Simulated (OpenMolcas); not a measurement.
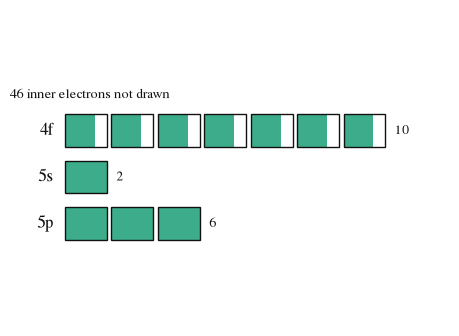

The outer shells of the leading configuration of the lowest level: a box for each of the 2l + 1 orbitals, shaded by the share of the shell that is filled, with the electron count at the right.

## Dy²⁺: multiconfigurational calculation (part 1 of 2)

- system: Dy²⁺, among 8 point charges of −1 e at 2.61 Å, cube (Oh), whose field is part of the energies.
- method: state-averaged CASSCF, active space 10 electrons in the shell 4f, basis ANO-RCC-VDZP, DKH2 scalar Hamiltonian, spin-orbit coupling by RASSI with atomic mean-field integrals (OpenMolcas)

### Input file
```
&GATEWAY
Coord
1

Dy 0.0 0.0 0.0
Basis=ANO-RCC-VDZP
Group=XYZ
NoMove
AngMom=0.0 0.0 0.0
AMFI
XField
4 Angstrom 0
1.506884 1.506884 1.506884 -1.000000
1.506884 1.506884 -1.506884 -1.000000
1.506884 -1.506884 1.506884 -1.000000
1.506884 -1.506884 -1.506884 -1.000000
&SEWARD
&RASSCF
FileOrb=start.orb
Symmetry=1
Spin=5
nActEl=10 0 0
Inactive=15 12
Ras2=0 7
CIRoot=35 35 1
SDav=35
CIMx=300
Iter=120 100
PrWF=0.3
OrbListing=Nothing
MaxOrb=0
>>> COPY $Project.JobIph JOB001
&RASSCF
FileOrb=start.orb
Symmetry=1
Spin=3
nActEl=10 0 0
Inactive=15 12
Ras2=0 7
CIRoot=162 162 1
SDav=210
CIMx=300
Iter=120 100
PrWF=0.3
OrbListing=Nothing
MaxOrb=0
CIOnly
>>> COPY $Project.JobIph JOB002
&RASSCF
FileOrb=start.orb
Symmetry=1
Spin=1
nActEl=10 0 0
Inactive=15 12
Ras2=0 7
CIRoot=162 162 1
SDav=196
CIMx=300
Iter=120 100
PrWF=0.3
OrbListing=Nothing
MaxOrb=0
CIOnly
>>> COPY $Project.JobIph JOB003
&RASSI
NrOfJobIphs=3 32 106 31
1 2 3 4 5 6 7 8 9 10 11 12 13 14 15 16 17 18 19 20 21 22 23 24 25 26 27
28 29 30 31 32
1 2 3 4 5 6 7 8 9 10 11 12 13 14 15 16 17 18 19 20 21 22 23 24 25 26 27
28 29 30 31 32 33 34 35 36 37 38 39 40 41 42 43 44 45 46 47 48 49 50 51
52 53 54 55 56 57 58 59 60 61 62 63 64 65 66 67 68 69 70 71 72 73 74 75
76 77 78 79 80 81 82 83 84 85 86 87 88 89 90 91 92 93 94 95 96 97 98 99
100 101 102 103 104 105 106
1 2 3 4 5 6 7 8 9 10 11 12 13 14 15 16 17 18 19 20 21 22 23 24 25 26 27
28 29 30 31
IphNames
JOB001
JOB002
JOB003
EJob
SpinOrbit
DIPRint=1.0
SOCoupling=1000.0
Subsets=2
Property=9
'ANGMOM' 1 'ANGMOM' 2 'ANGMOM' 3 'MLTPL  1' 1 'MLTPL  1' 2 'MLTPL  1' 3
'AMFI' 1 'AMFI' 2 'AMFI' 3
SOProperty=3
'ANGMOM' 1 'ANGMOM' 2 'ANGMOM' 3
```

The file start.orb holds starting orbitals from an earlier step. A driver script formed the levels outside the program, from RASSI's spin-orbit matrix and the active-space energies, averaged over the components of each term or state.

Command:
```bash
OMP_NUM_THREADS=1 MOLCAS_MEM=2252 MOLCAS_PROJECT=a pymolcas a.inp > a.log  # once for each step of the input, in one work folder
```

### Output (extracts)
```
--- SEWARD ---
Basis set label: DY.ANO-RCC...7S6P4D2F1G.

      Electronic valence basis set:
      ------------------
      Associated Effective Charge  66.000000 au
      Associated Actual Charge     66.000000 au
      Nuclear Model: Point charge

      Shell  nPrim  nBasis  Cartesian Spherical Contaminant
         s      25       7        X
         p      22       6        X
         d      15       4                 X
         f      11       2                 X
         g       4       1                 X
                  Relativistic Douglas-Kroll-Hess integrals:
                    - DKH order of Hamiltonian: 2
                    - DKH order of Properties : 0
                  Atomic mean-field integrals
--- RASSCF ---
Wave function specifications:
      -----------------------------

      Number of closed shell electrons          54
      Number of electrons in active shells      10
      Max number of holes in RAS1 space          0
      Max nr of electrons in RAS3 space          0
      Number of inactive orbitals               27
      Number of active orbitals                  7
      Number of secondary orbitals              34
      Spin quantum number                      2.0
      State symmetry                             1
Orbital specifications:
      -----------------------

      Symmetry species                           1   2
                                                ag  au
      Frozen orbitals                            0   0
      Inactive orbitals                         15  12
      Active orbitals                            0   7
      RAS1 orbitals                              0   0
      RAS2 orbitals                              0   7
      RAS3 orbitals                              0   0
      Secondary orbitals                        21  13
      Deleted orbitals                           0   0
      Number of basis functions                 36  32
      Number of CSFs                            35
      Number of root(s) required                35
      Iter CI   SX   CI       RASSCF       Energy    max ROT     max BLB   max BLB  Level Ln srch  Step   QN
          iter iter root      energy       change     param      element    value   shift minimum  type update
 Nr of preliminary CI iterations:   1
      Total energies have been shifted. Add               -12000.00 au
        1   1    9    0  -148.92648041    0.00E+00  -3.03E-02   16  29 2 -1.11E-01*  0.02   0.00    SX    NO
        2   1    8    0  -148.92160591    4.87E-03* -3.57E-02   14  27 2  1.36E-01*  0.00   0.00    SX    NO
        3   1    9    0  -148.91032258    1.13E-02* -4.44E-02   16  29 2 -1.67E-01*  0.08   0.00    SX    NO
        4   1    8    0  -148.89399053    1.63E-02* -5.36E-02   18  31 2  2.10E-01*  0.00   0.00    SX    NO
        5   1    9    0  -148.87369744    2.03E-02* -3.49E-02   16  29 2 -2.42E-01*  0.15   0.45    SX   YES
        6   1    8    0  -148.93951725   -6.58E-02*  6.19E-03   14  27 2  4.83E-02*  0.00   0.84    QN   YES
        7   1    8    0  -148.94209862   -2.58E-03*  5.33E-04   18  31 2 -3.83E-03*  0.00   0.93    QN   YES
        8   1    7    0  -148.94211789   -1.93E-05* -8.26E-05   12  20 1  1.26E-04*  0.00   1.00    QN   YES
        9   1    6    0  -148.94211793   -3.55E-08*  1.68E-05   16  25 2 -1.14E-05   0.00   0.98    QN   YES
       10   1    4    0  -148.94211793   -9.15E-10   1.14E-06   10  23 1  3.13E-06   0.00   0.93    QN   YES
      Convergence after 10 iterations
       11   1    4    0  -148.94211793   -2.36E-11   1.14E-06   11  19 1 -2.21E-07   0.00   0.93    QN   YES
      Natural orbitals and occupation numbers for root  1
      sym 2:   1.497823   1.203632   1.434300   1.497823   1.434300   1.434300   1.497823
      Natural orbitals and occupation numbers for root  2
      sym 2:   1.611763   1.080056   1.796207   1.186536   1.358931   1.440524   1.525982
      Natural orbitals and occupation numbers for root  3
      sym 2:   1.772528   1.050757   1.207259   1.303725   1.674047   1.433592   1.558091
::    RASSCF root number  1 Total energy: -12149.01719275
::    RASSCF root number  2 Total energy: -12149.01711310
::    RASSCF root number  3 Total energy: -12149.01711310
::    RASSCF root number  4 Total energy: -12149.01711310
::    RASSCF root number  5 Total energy: -12149.01705203
::    RASSCF root number  6 Total energy: -12149.01705203
::    RASSCF root number  7 Total energy: -12149.01705203
::    RASSCF root number  8 Total energy: -12149.01702301
::    RASSCF root number  9 Total energy: -12149.01655849
::    RASSCF root number 10 Total energy: -12149.01655849
::    RASSCF root number 11 Total energy: -12149.01655849
::    RASSCF root number 12 Total energy: -12149.01654806
::    RASSCF root number 13 Total energy: -12149.01654806
::    RASSCF root number 14 Total energy: -12148.94260748
::    RASSCF root number 15 Total energy: -12148.94212571
::    RASSCF root number 16 Total energy: -12148.94212533
::    RASSCF root number 17 Total energy: -12148.94212533
::    RASSCF root number 18 Total energy: -12148.94212533
::    RASSCF root number 19 Total energy: -12148.94195480
::    RASSCF root number 20 Total energy: -12148.94195480
::    RASSCF root number 21 Total energy: -12148.94195480
::    RASSCF root number 22 Total energy: -12148.89987984
::    RASSCF root number 23 Total energy: -12148.89973548
::    RASSCF root number 24 Total energy: -12148.89973548
::    RASSCF root number 25 Total energy: -12148.89973548
::    RASSCF root number 26 Total energy: -12148.89963637
::    RASSCF root number 27 Total energy: -12148.89963637
::    RASSCF root number 28 Total energy: -12148.89871987
::    RASSCF root number 29 Total energy: -12148.89871987
::    RASSCF root number 30 Total energy: -12148.89871987
--- RASSCF ---
Wave function specifications:
      -----------------------------

      Number of closed shell electrons          54
      Number of electrons in active shells      10
      Max number of holes in RAS1 space          0
      Max nr of electrons in RAS3 space          0
      Number of inactive orbitals               27
      Number of active orbitals                  7
      Number of secondary orbitals              34
      Spin quantum number                      1.0
      State symmetry                             1
Orbital specifications:
      -----------------------

      Symmetry species                           1   2
                                                ag  au
      Frozen orbitals                            0   0
      Inactive orbitals                         15  12
      Active orbitals                            0   7
      RAS1 orbitals                              0   0
      RAS2 orbitals                              0   7
      RAS3 orbitals                              0   0
      Secondary orbitals                        21  13
      Deleted orbitals                           0   0
      Number of basis functions                 36  32
      Number of CSFs                           210
      Number of root(s) required               162
      Iter CI   SX   CI       RASSCF       Energy    max ROT     max BLB   max BLB  Level Ln srch  Step   QN
          iter iter root      energy       change     param      element    value   shift minimum  type update
 Nr of preliminary CI iterations:   1
        1   1    0    0-12148.84092001    0.00E+00   0.00E+00   19  32 2 -9.75E-03*  0.00   0.00    SX    NO
      Natural orbitals and occupation numbers for root  1
      sym 2:   1.444631   1.404834   1.440022   1.418600   1.438294   1.413907   1.439712
      Natural orbitals and occupation numbers for root  2
      sym 2:   1.405461   1.411311   1.439248   1.445432   1.418386   1.439973   1.440189
      Natural orbitals and occupation numbers for root  3
      sym 2:   1.404642   1.418862   1.417369   1.436742   1.439853   1.438972   1.443561
::    RASSCF root number  1 Total energy: -12148.92827098
::    RASSCF root number  2 Total energy: -12148.92827098
::    RASSCF root number  3 Total energy: -12148.92827098
::    RASSCF root number  4 Total energy: -12148.92825738
::    RASSCF root number  5 Total energy: -12148.92825738
::    RASSCF root number  6 Total energy: -12148.92824497
::    RASSCF root number  7 Total energy: -12148.92824497
::    RASSCF root number  8 Total energy: -12148.92824497
::    RASSCF root number  9 Total energy: -12148.92818331
::    RASSCF root number 10 Total energy: -12148.92816021
::    RASSCF root number 11 Total energy: -12148.92816021
::    RASSCF root number 12 Total energy: -12148.92816021
::    RASSCF root number 13 Total energy: -12148.92814851
::    RASSCF root number 14 Total energy: -12148.92814851
::    RASSCF root number 15 Total energy: -12148.92814851
::    RASSCF root number 16 Total energy: -12148.90367494
::    RASSCF root number 17 Total energy: -12148.90367494
::    RASSCF root number 18 Total energy: -12148.90367494
::    RASSCF root number 19 Total energy: -12148.90362240
::    RASSCF root number 20 Total energy: -12148.90362240
::    RASSCF root number 21 Total energy: -12148.90339674
::    RASSCF root number 22 Total energy: -12148.90339674
::    RASSCF root number 23 Total energy: -12148.90339674
::    RASSCF root number 24 Total energy: -12148.90319284
::    RASSCF root number 25 Total energy: -12148.90319284
::    RASSCF root number 26 Total energy: -12148.90319284
::    RASSCF root number 27 Total energy: -12148.89408401
::    RASSCF root number 28 Total energy: -12148.89408401
::    RASSCF root number 29 Total energy: -12148.89401843
::    RASSCF root number 30 Total energy: -12148.89401843
--- RASSCF ---
Wave function specifications:
      -----------------------------

      Number of closed shell electrons          54
      Number of electrons in active shells      10
      Max number of holes in RAS1 space          0
      Max nr of electrons in RAS3 space          0
      Number of inactive orbitals               27
      Number of active orbitals                  7
      Number of secondary orbitals              34
      Spin quantum number                      0.0
      State symmetry                             1
Orbital specifications:
      -----------------------

      Symmetry species                           1   2
                                                ag  au
      Frozen orbitals                            0   0
      Inactive orbitals                         15  12
      Active orbitals                            0   7
      RAS1 orbitals                              0   0
      RAS2 orbitals                              0   7
      RAS3 orbitals                              0   0
      Secondary orbitals                        21  13
      Deleted orbitals                           0   0
      Number of basis functions                 36  32
      Number of CSFs                           196
      Number of root(s) required               162
      Iter CI   SX   CI       RASSCF       Energy    max ROT     max BLB   max BLB  Level Ln srch  Step   QN
          iter iter root      energy       change     param      element    value   shift minimum  type update
 Nr of preliminary CI iterations:   1
        1   1    0    0-12148.76576944    0.00E+00   0.00E+00   19  32 2 -1.67E-02*  0.00   0.00    SX    NO
      Natural orbitals and occupation numbers for root  1
      sym 2:   1.337579   1.093456   1.743566   1.267345   1.658304   1.634810   1.264940
      Natural orbitals and occupation numbers for root  2
      sym 2:   1.635328   1.093459   1.267009   1.337764   1.264896   1.742580   1.658964
      Natural orbitals and occupation numbers for root  3
      sym 2:   1.262154   1.093502   1.658430   1.262431   1.720616   1.661582   1.341284
::    RASSCF root number  1 Total energy: -12148.87411387
::    RASSCF root number  2 Total energy: -12148.87411387
::    RASSCF root number  3 Total energy: -12148.87411387
::    RASSCF root number  4 Total energy: -12148.87407875
::    RASSCF root number  5 Total energy: -12148.87406640
::    RASSCF root number  6 Total energy: -12148.87406640
::    RASSCF root number  7 Total energy: -12148.87406640
::    RASSCF root number  8 Total energy: -12148.87405603
::    RASSCF root number  9 Total energy: -12148.87405603
::    RASSCF root number 10 Total energy: -12148.87384560
::    RASSCF root number 11 Total energy: -12148.87384560
::    RASSCF root number 12 Total energy: -12148.87384560
::    RASSCF root number 13 Total energy: -12148.87380641
::    RASSCF root number 14 Total energy: -12148.87380641
::    RASSCF root number 15 Total energy: -12148.87380579
::    RASSCF root number 16 Total energy: -12148.87380579
::    RASSCF root number 17 Total energy: -12148.87380579
::    RASSCF root number 18 Total energy: -12148.85809360
::    RASSCF root number 19 Total energy: -12148.85809360
::    RASSCF root number 20 Total energy: -12148.85751642
::    RASSCF root number 21 Total energy: -12148.85751642
::    RASSCF root number 22 Total energy: -12148.85751642
::    RASSCF root number 23 Total energy: -12148.84582335
::    RASSCF root number 24 Total energy: -12148.84582335
::    RASSCF root number 25 Total energy: -12148.84582335
::    RASSCF root number 26 Total energy: -12148.84512952
::    RASSCF root number 27 Total energy: -12148.84512952
::    RASSCF root number 28 Total energy: -12148.84499239
::    RASSCF root number 29 Total energy: -12148.84499239
::    RASSCF root number 30 Total energy: -12148.84499239
```

(Continued in part 2.) Outcome of the run: converged.

The OpenMolcas run behind this took 69 s of wall time on one thread of Arm Neoverse V1. The host was shared, so the time is rough.
